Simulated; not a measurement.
# GeH₃S radical: single points with varied inputs

How do the results and run time of GeH₃S radical respond when the settings are drawn wide?

The runs use an electronic-structure code, Gaussian basis; the settings change from run to run.

**1. The geometry**

The structure was relaxed beforehand with PBE0-D4 in a triple-zeta def2 set.

SMILES `[S][GeH3]`, 5 atoms, charge 0, spin multiplicity 2.

Atoms are counted from 1 here; the program's logs count them from 0.

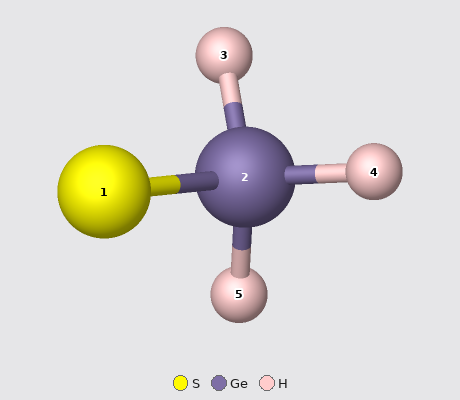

The geometry (sulfur yellow, germanium purple, hydrogen pink); atoms are numbered from 1 in the order of the file.

**2. B2PLYP/6-31G**

Input file in.yaml:

```yaml
crystal:
  periodic: [false, false, false]
  atoms:
    - {symbol: S, position_ang: [1.402005, -0.324443, 1.480529]}
    - {symbol: Ge, position_ang: [-0.107814, 0.003266, -0.099657]}
    - {symbol: H, position_ang: [-1.018532, 1.187498, 0.257322]}
    - {symbol: H, position_ang: [0.717750, 0.325854, -1.356389]}
    - {symbol: H, position_ang: [-0.943609, -1.265875, -0.323206]}
basis:
  gaussian: {orbitals: 6-31G}
magnetization: {spin_polarized: true, initial_magnetization: 1}
hamiltonian: {xc: {name: B2PLYP}}
output: {forces: true}
```

Started as:

```bash
$ dft run in.yaml --threads 2 --pin off --events-out ev --progress --plain --max-ram 32768MiB --backend cpu
```

The log of the run:

```text
Functional definition: B2PLYP
  name "B2PLYP"
  cite "Grimme, J. Chem. Phys. 124, 034108 (2006) doi:10.1063/1.2148954"
  cite "Becke, Phys. Rev. A 38, 3098 (1988) doi:10.1103/PhysRevA.38.3098"
  cite "Lee, Yang & Parr, Phys. Rev. B 37, 785 (1988) doi:10.1103/PhysRevB.37.785"
  parameter a = 0.53
  parameter c = 0.27
  exchange = (1 - a)*b88_x + a*exact_x
  correlation = (1 - c)*lyp_c + c*(mp2_os + mp2_ss)
486 factors; integrals over basis functions are off by at most 4.4e-4 eV
mean field evaluation 1: about -67373.1298 eV, gradient 8.1e0 eV
mean field evaluation 2: about -67373.1624 eV, gradient 8.0e0 eV
mean field evaluation 4: about -67373.6318 eV, gradient 7.0e-1 eV
mean field evaluation 8: about -67373.6413 eV, gradient 3.5e-2 eV
mean field evaluation 16: about -67373.6413 eV, gradient 1.2e-3 eV
mean field evaluation 32: about -67373.6410 eV, gradient 2.1e-2 eV
mean field -67373.64131751 eV, -2475.9356509242 hartree, gradient 1.9e-6 eV, S^2 0.752346; 2 other end points of the search recorded, 0 dependent functions left out
14 core orbitals not correlated: weight in the atoms' cores, before any rotation towards them, 1.000 or more for the frozen orbitals, at most 0.000 for the correlated occupied ones
reference -67373.64145754 eV, -2475.9356560701 hartree; 12, 11 occupied and 22, 23 virtual orbitals, 486 factors
second order -7.96943817 eV of doubles, -0.00000000 eV of singles
the calculation of the forces begins
Total energy: -67375.79320584 eV, -2476.0147313618 hartree
Atom 0 at     1.402005    -0.324443     1.480529 Å, force     0.970092    -0.208747     1.007475 eV/Å
Atom 1 at    -0.107814     0.003266    -0.099657 Å, force    -0.910099     0.193085    -0.933419 eV/Å
Atom 2 at    -1.018532     1.187498     0.257322 Å, force    -0.034956     0.017839    -0.013286 eV/Å
Atom 3 at     0.717750     0.325854    -1.356389 Å, force     0.008963     0.009831    -0.040456 eV/Å
Atom 4 at    -0.943609    -1.265875    -0.323206 Å, force    -0.033999    -0.012008    -0.020314 eV/Å
Dipole moment:    -0.295251     0.063439    -0.306276 e Å
```

It took 9.5 s on 2 threads, shared host.

Largest force 1.414 eV/Å, dipole 2.07 D, ⟨S²⟩ 0.752.

**3. MP2/ANO-RCC-VTZP**

Options: coordinates scaled by 1.12, a grid of angular degree 11, correlated electrons set to outside_noble_gas.

Input file in.yaml:

```yaml
crystal:
  periodic: [false, false, false]
  atoms:
    - {symbol: S, position_ang: [1.570245, -0.363376, 1.658193]}
    - {symbol: Ge, position_ang: [-0.120752, 0.003658, -0.111615]}
    - {symbol: H, position_ang: [-1.140756, 1.329998, 0.288201]}
    - {symbol: H, position_ang: [0.803881, 0.364957, -1.519156]}
    - {symbol: H, position_ang: [-1.056842, -1.417780, -0.361991]}
basis:
  gaussian: {orbitals: ANO-RCC-VTZP, final_grid: {core_spheres: 5, valence_spheres: 4, degree: 11}}
magnetization: {spin_polarized: true, initial_magnetization: 1}
hamiltonian: {xc: {name: HF}}
correlation: {method: mp2, electrons: outside_noble_gas}
output: {forces: true}
```

The command is unchanged.

The log of the run:

```text
Functional definition: HF
  name "HF"
  cite "Fock, Z. Phys. 61, 126 (1930) doi:10.1007/BF01340294"
  parent pbe
  exchange = exact_x
  correlation = 0
736 factors; integrals over basis functions are off by at most 9.9e-4 eV
mean field evaluation 1: about -67957.0835 eV, gradient 1.1e1 eV
mean field evaluation 2: about -67957.1047 eV, gradient 1.1e1 eV
mean field evaluation 4: about -67958.6032 eV, gradient 2.7e0 eV
mean field evaluation 8: about -67958.6691 eV, gradient 2.5e-1 eV
mean field evaluation 16: about -67958.6709 eV, gradient 1.6e-5 eV
mean field evaluation 32: about -67958.6633 eV, gradient 6.5e-1 eV
mean field evaluation 64: about -67958.6254 eV, gradient 1.8e0 eV
mean field -67958.67092284 eV, -2497.4350923726 hartree, gradient 1.9e-6 eV, S^2 0.766402; 5 other end points of the search recorded, 0 dependent functions left out
19 core orbitals not correlated: weight in the atoms' cores, before any rotation towards them, 1.000 or more for the frozen orbitals, at most 0.000 for the correlated occupied ones
reference -67958.67092284 eV, -2497.4350923726 hartree; 7, 6 occupied and 93, 94 virtual orbitals, 736 factors
second order -7.08550150 eV of doubles, -0.00000000 eV of singles
the calculation of the forces begins
Total energy: -67965.75642434 eV, -2497.6954797501 hartree
Relativity: scalar
Atom 0 at     1.570245    -0.363376     1.658193 Å, force    -1.523174     0.318657    -1.543813 eV/Å
Atom 1 at    -0.120752     0.003658    -0.111615 Å, force     0.006992     0.087436    -0.367870 eV/Å
Atom 2 at    -1.140756     1.329998     0.288201 Å, force     1.442115    -1.848358    -0.479731 eV/Å
Atom 3 at     0.803881     0.364957    -1.519156 Å, force    -1.252169    -0.505110     1.972948 eV/Å
Atom 4 at    -1.056842    -1.417780    -0.361991 Å, force     1.326236     1.947374     0.418466 eV/Å
Dipole moment:    -0.258127     0.050813    -0.248142 e Å
```

Wall time 29 s (2 threads, shared host).

Largest force 2.393 eV/Å, dipole 1.74 D, ⟨S²⟩ 0.766.

**4. B97M-V/aug-cc-pVTZ**

Set apart from the defaults: atoms shaken by 0.08 Å.

Input file in.yaml:

```yaml
crystal:
  periodic: [false, false, false]
  atoms:
    - {symbol: S, position_ang: [1.408328, -0.435013, 1.460086]}
    - {symbol: Ge, position_ang: [-0.073279, -0.030489, -0.065366]}
    - {symbol: H, position_ang: [-1.142091, 1.143998, 0.350031]}
    - {symbol: H, position_ang: [0.693649, 0.318492, -1.287234]}
    - {symbol: H, position_ang: [-0.980010, -1.261372, -0.366377]}
basis:
  gaussian: {orbitals: aug-cc-pVTZ}
magnetization: {spin_polarized: true, initial_magnetization: 1}
hamiltonian: {xc: {name: B97M-V}}
```

The command is unchanged.

The log of the run:

```text
Functional definition: B97M-V
  name "B97M-V"
  cite "Mardirossian & Head-Gordon, J. Chem. Phys. 142, 074111 (2015) doi:10.1063/1.4907719"
  cite "Becke, J. Chem. Phys. 107, 8554 (1997) doi:10.1063/1.475007"
  cite "Vydrov & Van Voorhis, J. Chem. Phys. 133, 244103 (2010) doi:10.1063/1.3521275"
  # Of w^i u^j: cxij and so on, Table III.
  parameter cx00 = 1.000
  parameter cx01 = 1.308
  parameter cx02 = 1.901
  parameter cx10 = 0.416
  parameter cx11 = 3.070
  parameter css00 = 1.000
  parameter css02 = -1.855
  parameter css10 = -5.668
  parameter css32 = -20.497
  parameter css42 = -20.364
  parameter cos00 = 1.000
  parameter cos01 = 1.573
  parameter cos03 = -6.298
  parameter cos10 = 2.535
  parameter cos32 = -6.427
  parameter b = 6.0
  parameter c = 0.01
  gx(w, u) = cx00 + cx01*u + cx02*u^2 + (cx10 + cx11*u)*w
  gss(w, u) = css00 + css02*u^2 + css10*w + (css32*w^3 + css42*w^4)*u^2
  gos(w, u) = cos00 + cos01*u + cos03*u^3 + cos10*w + cos32*w^3*u^2
  exchange = spin_sum(e_x_unif_s*gx(b97_w, b97_u_x))
  correlation = spin_sum(e_c_pw_mod_same_spin*gss(b97_w, b97_u_same))
      + integral(e_c_pw_mod_opposite_spin*gos(b97_w_opposite, b97_u_opposite)) + vv10(b, c)
964 factors; their error is unknown
mean field evaluation 1: about -67389.0599 eV, gradient 1.2e1 eV
mean field evaluation 2: about -67389.6204 eV, gradient 7.7e0 eV
mean field evaluation 4: about -67389.8468 eV, gradient 6.8e-1 eV
mean field evaluation 8: about -67389.8271 eV, gradient 2.8e-2 eV
mean field evaluation 16: about -67389.8274 eV, gradient 1.0e-2 eV
mean field evaluation 32: about -67389.8275 eV, gradient 4.0e-5 eV
mean field -67389.82746323 eV, -2476.5304808081 hartree, gradient 6.4e-6 eV, S^2 0.755178; 3 other end points of the search recorded, 0 dependent functions left out
reference -67389.82754345 eV, -2476.5304837561 hartree; 26, 25 occupied and 152, 153 virtual orbitals, 964 factors
Total energy: -67389.82754345 eV, -2476.5304837561 hartree
```

Run time: 70 s. Hardware: 2 threads, shared host; peak memory 0.57 GiB.

⟨S²⟩ 0.755.

**5. BHLYP/def2-SVP**

Options: restricted open-shell orbitals, density fitting with cc-pVTZ-jkfit, D3(BJ) dispersion.

Input file in.yaml:

```yaml
crystal:
  periodic: [false, false, false]
  atoms:
    - {symbol: S, position_ang: [1.402005, -0.324443, 1.480529]}
    - {symbol: Ge, position_ang: [-0.107814, 0.003266, -0.099657]}
    - {symbol: H, position_ang: [-1.018532, 1.187498, 0.257322]}
    - {symbol: H, position_ang: [0.717750, 0.325854, -1.356389]}
    - {symbol: H, position_ang: [-0.943609, -1.265875, -0.323206]}
basis:
  gaussian: {orbitals: def2-SVP, fitting: {mean_field: cc-pVTZ-jkfit}}
magnetization: {spin_polarized: false, initial_magnetization: 1}
hamiltonian: {xc: {name: BHLYP}, dispersion: d3bj}
output: {forces: true}
```

The command is unchanged.

The log of the run:

```text
Functional definition: BHLYP
  name "BHLYP"
  cite "Becke, J. Chem. Phys. 98, 1372 (1993) doi:10.1063/1.464304"
  cite "Becke, Phys. Rev. A 38, 3098 (1988) doi:10.1103/PhysRevA.38.3098"
  cite "Lee, Yang & Parr, Phys. Rev. B 37, 785 (1988) doi:10.1103/PhysRevB.37.785"
  parameter a = 0.5
  exchange = (1 - a)*b88_x + a*exact_x
  correlation = lyp_c
418 factors; integrals over basis functions are off by at most 1.0e-1 eV
mean field evaluation 1: about -67390.2001 eV, gradient 1.1e1 eV
mean field evaluation 2: about -67390.2001 eV, gradient 1.1e1 eV
mean field evaluation 4: about -67390.5009 eV, gradient 8.3e-1 eV
mean field evaluation 8: about -67390.5034 eV, gradient 9.3e-3 eV
mean field evaluation 16: about -67390.5034 eV, gradient 1.5e-4 eV
mean field evaluation 32: about -67390.4863 eV, gradient 5.9e-2 eV
mean field -67390.50343806 eV, -2476.5553224247 hartree, gradient 6.5e-8 eV, S^2 0.750000; 2 other end points of the search recorded, 0 dependent functions left out
the calculation of the forces begins
reference -67390.50357765 eV, -2476.5553275548 hartree; 26, 25 occupied and 39, 40 virtual orbitals, 418 factors
Total energy: -67390.64458579 eV, -2476.5605095083 hartree
Atom 0 at     1.402005    -0.324443     1.480529 Å, force     0.116830    -0.028716     0.136270 eV/Å
Atom 1 at    -0.107814     0.003266    -0.099657 Å, force    -0.145416     0.043576    -0.202596 eV/Å
Atom 2 at    -1.018532     1.187498     0.257322 Å, force     0.057741    -0.097200    -0.033638 eV/Å
Atom 3 at     0.717750     0.325854    -1.356389 Å, force    -0.080767    -0.022761     0.085690 eV/Å
Atom 4 at    -0.943609    -1.265875    -0.323206 Å, force     0.051613     0.105100     0.014274 eV/Å
Dipole moment:    -0.196243     0.040916    -0.198299 e Å
```

Wall time 7.5 s (2 threads, shared host).

Largest force 0.253 eV/Å, dipole 1.35 D.

**6. RPBE/def2-TZVPP**

This run has atoms shaken by 0.03 Å, a point charge of 2.00 e beside it, D3(BJ) with three-body dispersion.

Input file in.yaml:

```yaml
crystal:
  periodic: [false, false, false]
  atoms:
    - {symbol: S, position_ang: [1.387567, -0.360211, 1.470526]}
    - {symbol: Ge, position_ang: [-0.082046, -0.037847, -0.068132]}
    - {symbol: H, position_ang: [-0.998294, 1.233467, 0.271847]}
    - {symbol: H, position_ang: [0.757101, 0.373784, -1.329559]}
    - {symbol: H, position_ang: [-0.934589, -1.208568, -0.313881]}
basis:
  gaussian: {orbitals: def2-TZVPP, point_charges: [{charge: 2.00, position_ang: [6.222, -0.303, 0.223]}]}
magnetization: {spin_polarized: true, initial_magnetization: 1}
hamiltonian: {xc: {name: RPBE}, dispersion: d3bjatm}
output: {forces: true}
```

Same command.

The log of the run:

```text
Functional definition: RPBE
  name "RPBE"
  cite "Hammer, Hansen & Nørskov, Phys. Rev. B 59, 7413 (1999) doi:10.1103/PhysRevB.59.7413"
  cite "Perdew, Burke & Ernzerhof, Phys. Rev. Lett. 77, 3865 (1996) doi:10.1103/PhysRevLett.77.3865"
  parameter kappa = 0.804
  parameter beta = 0.06672455060314922
  exchange = rpbe_x(kappa = kappa, mu = beta*pi^2/3)
  correlation = pbe_c(beta = beta)
819 factors; their error is unknown
mean field evaluation 1: about -67397.4467 eV, gradient 2.0e1 eV
mean field evaluation 2: about -67396.9127 eV, gradient 2.6e1 eV
mean field evaluation 4: about -67398.6137 eV, gradient 2.1e0 eV
mean field evaluation 8: about -67398.6504 eV, gradient 6.4e-2 eV
mean field evaluation 16: about -67398.6365 eV, gradient 1.6e-3 eV
mean field evaluation 32: about -67398.6365 eV, gradient 1.3e-5 eV
mean field -67398.63650745 eV, -2476.8542072120 hartree, gradient 1.7e-7 eV, S^2 0.754254; 3 other end points of the search recorded, 0 dependent functions left out
the calculation of the forces begins
reference -67398.63653957 eV, -2476.8542083926 hartree; 26, 25 occupied and 106, 107 virtual orbitals, 819 factors
Total energy: -67399.32745696 eV, -2476.8795991384 hartree
Atom 0 at     1.387567    -0.360211     1.470526 Å, force     0.894775    -0.261819     0.991948 eV/Å
Atom 1 at    -0.082046    -0.037847    -0.068132 Å, force    -0.135377     2.210458    -1.103137 eV/Å
Atom 2 at    -0.998294     1.233467     0.271847 Å, force     0.463837    -0.590055     0.089931 eV/Å
Atom 3 at     0.757101     0.373784    -1.329559 Å, force    -0.247934    -0.158775     0.037892 eV/Å
Atom 4 at    -0.934589    -1.208568    -0.313881 Å, force    -0.724919    -1.209413    -0.090845 eV/Å
Dipole moment:    -0.682880     0.028831    -0.236062 e Å
```

Run time: 15 s. Hardware: 2 threads, shared host.

Largest force 2.474 eV/Å, dipole 3.47 D, ⟨S²⟩ 0.754.

[end of part 1 of 2]
